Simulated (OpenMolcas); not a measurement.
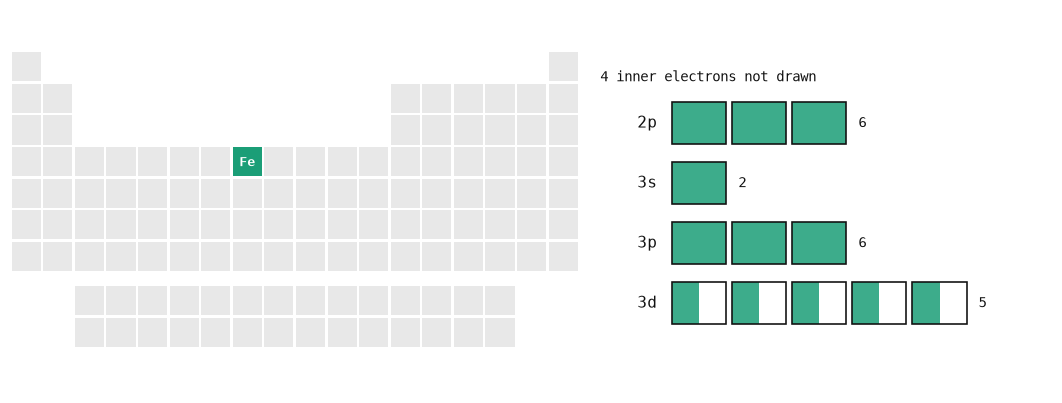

Left, the place of iron in the periodic table; right, the outer shells of the leading configuration of the lowest level: a box for each of the 2l + 1 orbitals, shaded by the share of the shell that is filled, with the electron count at the right.

## Multiconfigurational calculation for Fe³⁺ (part 1 of 2)

- system: Fe³⁺, among 2 point charges of −2 e at 2.14 Å, linear (D∞h), whose field is part of the energies.
- method: state-averaged CASSCF, active space 5 electrons in the shell 3d, basis ANO-RCC-VDZP, DKH2 scalar Hamiltonian, spin-orbit coupling by RASSI with atomic mean-field integrals (OpenMolcas)

### Input
```
&GATEWAY
Coord
1

Fe 0.0 0.0 0.0
Basis=ANO-RCC-VDZP
Group=XYZ
NoMove
AngMom=0.0 0.0 0.0
AMFI
XField
1 Angstrom 0
0.000000 0.000000 2.140000 -2.000000
&SEWARD
&RASSCF
FileOrb=start.orb
Symmetry=1
Spin=6
nActEl=5 0 0
Inactive=3 6
Ras2=5 0
CIRoot=1 1 1
SDav=1
CIMx=300
Iter=120 100
PrWF=0.3
OrbListing=Nothing
MaxOrb=0
>>> COPY $Project.JobIph JOB001
&RASSCF
FileOrb=start.orb
Symmetry=1
Spin=4
nActEl=5 0 0
Inactive=3 6
Ras2=5 0
CIRoot=24 24 1
SDav=24
CIMx=300
Iter=120 100
PrWF=0.3
OrbListing=Nothing
MaxOrb=0
>>> COPY $Project.JobIph JOB002
&RASSCF
FileOrb=start.orb
Symmetry=1
Spin=2
nActEl=5 0 0
Inactive=3 6
Ras2=5 0
CIRoot=75 75 1
SDav=75
CIMx=300
Iter=120 100
PrWF=0.3
OrbListing=Nothing
MaxOrb=0
>>> COPY $Project.JobIph JOB003
&RASSI
NrOfJobIphs=3 1 24 75
1
1 2 3 4 5 6 7 8 9 10 11 12 13 14 15 16 17 18 19 20 21 22 23 24
1 2 3 4 5 6 7 8 9 10 11 12 13 14 15 16 17 18 19 20 21 22 23 24 25 26 27
28 29 30 31 32 33 34 35 36 37 38 39 40 41 42 43 44 45 46 47 48 49 50 51
52 53 54 55 56 57 58 59 60 61 62 63 64 65 66 67 68 69 70 71 72 73 74 75
IphNames
JOB001
JOB002
JOB003
EJob
SpinOrbit
DIPRint=1.0
SOCoupling=1000.0
Subsets=2
Property=9
'ANGMOM' 1 'ANGMOM' 2 'ANGMOM' 3 'MLTPL  1' 1 'MLTPL  1' 2 'MLTPL  1' 3
'AMFI' 1 'AMFI' 2 'AMFI' 3
SOProperty=3
'ANGMOM' 1 'ANGMOM' 2 'ANGMOM' 3
```

The file start.orb holds starting orbitals from an earlier step. A driver script formed the levels outside the program, from RASSI's spin-orbit matrix and the active-space energies, averaged over the components of each term or state.

Hardware: 1 thread of Intel Xeon @ 2.50GHz (Skylake/Cascade Lake), 128 GiB of memory available, shared host.

Command:
```bash
OMP_NUM_THREADS=1 MOLCAS_MEM=1689 MOLCAS_PROJECT=a pymolcas a.inp > a.log  # once for each step of the input, in one work folder
```

### Output (extracts)
```
--- SEWARD ---
Basis set label: FE.ANO-RCC...5S4P2D1F.

      Electronic valence basis set:
      ------------------
      Associated Effective Charge  26.000000 au
      Associated Actual Charge     26.000000 au
      Nuclear Model: Point charge

      Shell  nPrim  nBasis  Cartesian Spherical Contaminant
         s      21       5        X
         p      15       4        X
         d      10       2                 X
         f       6       1                 X
                  Relativistic Douglas-Kroll-Hess integrals:
                    - DKH order of Hamiltonian: 2
                    - DKH order of Properties : 0
                  Atomic mean-field integrals
--- RASSCF ---
Wave function specifications:
      -----------------------------

      Number of closed shell electrons          18
      Number of electrons in active shells       5
      Max number of holes in RAS1 space          0
      Max nr of electrons in RAS3 space          0
      Number of inactive orbitals                9
      Number of active orbitals                  5
      Number of secondary orbitals              20
      Spin quantum number                      2.5
      State symmetry                             1
Orbital specifications:
      -----------------------

      Symmetry species                           1   2
                                                ag  au
      Frozen orbitals                            0   0
      Inactive orbitals                          3   6
      Active orbitals                            5   0
      RAS1 orbitals                              0   0
      RAS2 orbitals                              5   0
      RAS3 orbitals                              0   0
      Secondary orbitals                         7  13
      Deleted orbitals                           0   0
      Number of basis functions                 15  19
      Number of CSFs                             1
      Number of root(s) required                 1
      Iter CI   SX   CI       RASSCF       Energy    max ROT     max BLB   max BLB  Level Ln srch  Step   QN
          iter iter root      energy       change     param      element    value   shift minimum  type update
 Nr of preliminary CI iterations:   1
      Total energies have been shifted. Add                -1000.00 au
        1   1    7    1  -272.15684145    0.00E+00  -1.94E-01*   6  13 1  4.08E-01*  0.00   0.00    SX    NO
        2   1    7    1  -272.41352142   -2.57E-01* -6.69E-02    5  11 2  2.82E-01*  0.07   0.00    SX    NO
        3   1    6    1  -272.43812106   -2.46E-02*  4.72E-02    6  12 2 -1.07E-01*  0.00   0.00    SX    NO
        4   1    6    1  -272.44539901   -7.28E-03*  2.98E-02    5  11 2  7.50E-02*  0.00   0.00    SX    NO
        5   1    6    1  -272.44783793   -2.44E-03*  1.15E-02    6  12 2 -4.84E-02*  0.00   0.59    LS   YES
        6   1    5    1  -272.45011414   -2.28E-03*  3.77E-03    6   9 1 -2.10E-03*  0.00   1.06    QN   YES
        7   1    5    1  -272.45012699   -1.29E-05*  9.51E-04    6   9 1  7.93E-04*  0.00   0.84    QN   YES
        8   1    5    1  -272.45012803   -1.03E-06*  1.73E-04    6  10 1 -1.69E-04*  0.00   0.86    QN   YES
        9   1    4    1  -272.45012808   -5.20E-08*  2.48E-05    6  10 1  1.37E-05   0.00   0.94    QN   YES
       10   1    3    1  -272.45012808   -6.27E-10   3.09E-06    6   9 1  2.10E-06   0.00   0.92    QN   YES
      Convergence after 10 iterations
       11   1    3    1  -272.45012808   -9.55E-12   3.09E-06    4  10 2  2.42E-07   0.00   0.92    QN   YES
      Natural orbitals and occupation numbers for root  1
      sym 1:   1.000000   1.000000   1.000000   1.000000   1.000000
::    RASSCF root number  1 Total energy:  -1272.45012808
--- RASSCF ---
Wave function specifications:
      -----------------------------

      Number of closed shell electrons          18
      Number of electrons in active shells       5
      Max number of holes in RAS1 space          0
      Max nr of electrons in RAS3 space          0
      Number of inactive orbitals                9
      Number of active orbitals                  5
      Number of secondary orbitals              20
      Spin quantum number                      1.5
      State symmetry                             1
Orbital specifications:
      -----------------------

      Symmetry species                           1   2
                                                ag  au
      Frozen orbitals                            0   0
      Inactive orbitals                          3   6
      Active orbitals                            5   0
      RAS1 orbitals                              0   0
      RAS2 orbitals                              5   0
      RAS3 orbitals                              0   0
      Secondary orbitals                         7  13
      Deleted orbitals                           0   0
      Number of basis functions                 15  19
      Number of CSFs                            24
      Number of root(s) required                24
      Iter CI   SX   CI       RASSCF       Energy    max ROT     max BLB   max BLB  Level Ln srch  Step   QN
          iter iter root      energy       change     param      element    value   shift minimum  type update
 Nr of preliminary CI iterations:   1
      Total energies have been shifted. Add                -1000.00 au
        1   1    6    0  -272.23362058    0.00E+00   1.74E-02    7  14 1 -2.39E-02*  0.00   0.00    SX    NO
        2   1    6    0  -272.23470064   -1.08E-03* -8.53E-03    6  12 2 -2.54E-02*  0.00   0.00    SX    NO
        3   1    6    0  -272.23494490   -2.44E-04* -6.15E-03    6  12 2  1.40E-02*  0.00   0.00    SX    NO
        4   1    6    0  -272.23504723   -1.02E-04* -4.08E-03    6  12 2 -9.78E-03*  0.00   0.00    SX    NO
        5   1    6    0  -272.23509470   -4.75E-05* -1.63E-03    6  12 2  6.55E-03*  0.00   0.60    LS   YES
        6   1    4    0  -272.23513347   -3.88E-05* -2.39E-05    4  11 2  4.29E-05   0.00   1.01    QN   YES
        7   1    3    0  -272.23513347   -2.63E-09   5.88E-06    6  10 1 -5.17E-06   0.00   0.96    QN   YES
      Convergence after  7 iterations
        8   1    3    0  -272.23513347   -3.37E-11   5.88E-06    6  10 1  1.28E-06   0.00   0.96    QN   YES
      Natural orbitals and occupation numbers for root  1
      sym 1:   1.225450   0.774550   0.774550   1.000000   1.225450
      Natural orbitals and occupation numbers for root  2
      sym 1:   1.225450   0.774550   0.774550   1.000000   1.225450
      Natural orbitals and occupation numbers for root  3
      sym 1:   1.386154   1.000000   0.613846   1.000000   1.000000
::    RASSCF root number  1 Total energy:  -1272.28757884
::    RASSCF root number  2 Total energy:  -1272.28757884
::    RASSCF root number  3 Total energy:  -1272.28725267
::    RASSCF root number  4 Total energy:  -1272.28725267
::    RASSCF root number  5 Total energy:  -1272.28218818
::    RASSCF root number  6 Total energy:  -1272.28218818
::    RASSCF root number  7 Total energy:  -1272.28175706
::    RASSCF root number  8 Total energy:  -1272.28175706
::    RASSCF root number  9 Total energy:  -1272.27909623
::    RASSCF root number 10 Total energy:  -1272.26983279
::    RASSCF root number 11 Total energy:  -1272.26983279
::    RASSCF root number 12 Total energy:  -1272.25584905
::    RASSCF root number 13 Total energy:  -1272.24691441
::    RASSCF root number 14 Total energy:  -1272.24691441
::    RASSCF root number 15 Total energy:  -1272.24137186
::    RASSCF root number 16 Total energy:  -1272.22727564
::    RASSCF root number 17 Total energy:  -1272.22727564
::    RASSCF root number 18 Total energy:  -1272.16521686
::    RASSCF root number 19 Total energy:  -1272.15993592
::    RASSCF root number 20 Total energy:  -1272.15993592
::    RASSCF root number 21 Total energy:  -1272.15939049
::    RASSCF root number 22 Total energy:  -1272.15939049
::    RASSCF root number 23 Total energy:  -1272.14870868
::    RASSCF root number 24 Total energy:  -1272.14870868
--- RASSCF ---
Wave function specifications:
      -----------------------------

      Number of closed shell electrons          18
      Number of electrons in active shells       5
      Max number of holes in RAS1 space          0
      Max nr of electrons in RAS3 space          0
      Number of inactive orbitals                9
      Number of active orbitals                  5
      Number of secondary orbitals              20
      Spin quantum number                      0.5
      State symmetry                             1
Orbital specifications:
      -----------------------

      Symmetry species                           1   2
                                                ag  au
      Frozen orbitals                            0   0
      Inactive orbitals                          3   6
      Active orbitals                            5   0
      RAS1 orbitals                              0   0
      RAS2 orbitals                              5   0
      RAS3 orbitals                              0   0
      Secondary orbitals                         7  13
      Deleted orbitals                           0   0
      Number of basis functions                 15  19
      Number of CSFs                            75
      Number of root(s) required                75
      Iter CI   SX   CI       RASSCF       Energy    max ROT     max BLB   max BLB  Level Ln srch  Step   QN
          iter iter root      energy       change     param      element    value   shift minimum  type update
 Nr of preliminary CI iterations:   1
      Total energies have been shifted. Add                -1000.00 au
        1   1    7    0  -272.10705002    0.00E+00  -9.10E-03    4  11 1 -1.22E-02*  0.00   0.00    SX    NO
        2   1    6    0  -272.10744715   -3.97E-04*  4.54E-03    6  12 2 -1.54E-02*  0.00   0.00    SX    NO
        3   1    6    0  -272.10753479   -8.76E-05* -3.26E-03    6  12 2  8.43E-03*  0.00   0.00    SX    NO
        4   1    6    0  -272.10757196   -3.72E-05* -2.16E-03    6  12 2 -5.91E-03*  0.00   0.00    SX    NO
        5   1    6    0  -272.10758892   -1.70E-05* -8.64E-04    6  12 2  3.94E-03*  0.00   0.60    LS   YES
        6   1    4    0  -272.10760276   -1.38E-05*  5.43E-06    2  11 2 -1.18E-05   0.00   1.00    QN   YES
        7   1    2    0  -272.10760276   -4.26E-10  -2.93E-07    6  12 2 -1.66E-06   0.00   1.04    QN   YES
      Convergence after  7 iterations
        8   1    2    0  -272.10760276   -1.14E-12  -2.93E-07    6  12 2 -2.18E-07   0.00   1.04    QN   YES
      Natural orbitals and occupation numbers for root  1
      sym 1:   1.138879   1.138879   0.898012   0.912115   0.912115
      Natural orbitals and occupation numbers for root  2
      sym 1:   1.129321   1.130777   0.865725   0.898686   0.975490
      Natural orbitals and occupation numbers for root  3
      sym 1:   1.129321   0.865725   0.898686   0.975490   1.130777
::    RASSCF root number  1 Total energy:  -1272.21267974
::    RASSCF root number  2 Total energy:  -1272.21247216
::    RASSCF root number  3 Total energy:  -1272.21247216
::    RASSCF root number  4 Total energy:  -1272.21233954
::    RASSCF root number  5 Total energy:  -1272.21233954
::    RASSCF root number  6 Total energy:  -1272.21201592
::    RASSCF root number  7 Total energy:  -1272.21201592
::    RASSCF root number  8 Total energy:  -1272.21185758
::    RASSCF root number  9 Total energy:  -1272.21185758
::    RASSCF root number 10 Total energy:  -1272.21166849
::    RASSCF root number 11 Total energy:  -1272.21166849
::    RASSCF root number 12 Total energy:  -1272.20881792
::    RASSCF root number 13 Total energy:  -1272.20881792
::    RASSCF root number 14 Total energy:  -1272.18453117
::    RASSCF root number 15 Total energy:  -1272.18453117
::    RASSCF root number 16 Total energy:  -1272.18450359
::    RASSCF root number 17 Total energy:  -1272.18450359
::    RASSCF root number 18 Total energy:  -1272.18085524
::    RASSCF root number 19 Total energy:  -1272.18085524
::    RASSCF root number 20 Total energy:  -1272.17956385
::    RASSCF root number 21 Total energy:  -1272.17815712
::    RASSCF root number 22 Total energy:  -1272.17270200
::    RASSCF root number 23 Total energy:  -1272.17270200
::    RASSCF root number 24 Total energy:  -1272.17193101
::    RASSCF root number 25 Total energy:  -1272.17193101
::    RASSCF root number 26 Total energy:  -1272.17173674
::    RASSCF root number 27 Total energy:  -1272.17173674
::    RASSCF root number 28 Total energy:  -1272.17161590
::    RASSCF root number 29 Total energy:  -1272.17161590
::    RASSCF root number 30 Total energy:  -1272.16600259
```

(Continued in part 2.) Outcome of the run: converged.

Cost: the OpenMolcas run behind this took 44 s of wall time on one thread of Intel Xeon Platinum 8259CL (Skylake/Cascade Lake). The machine was shared with other jobs, which can slow a run.
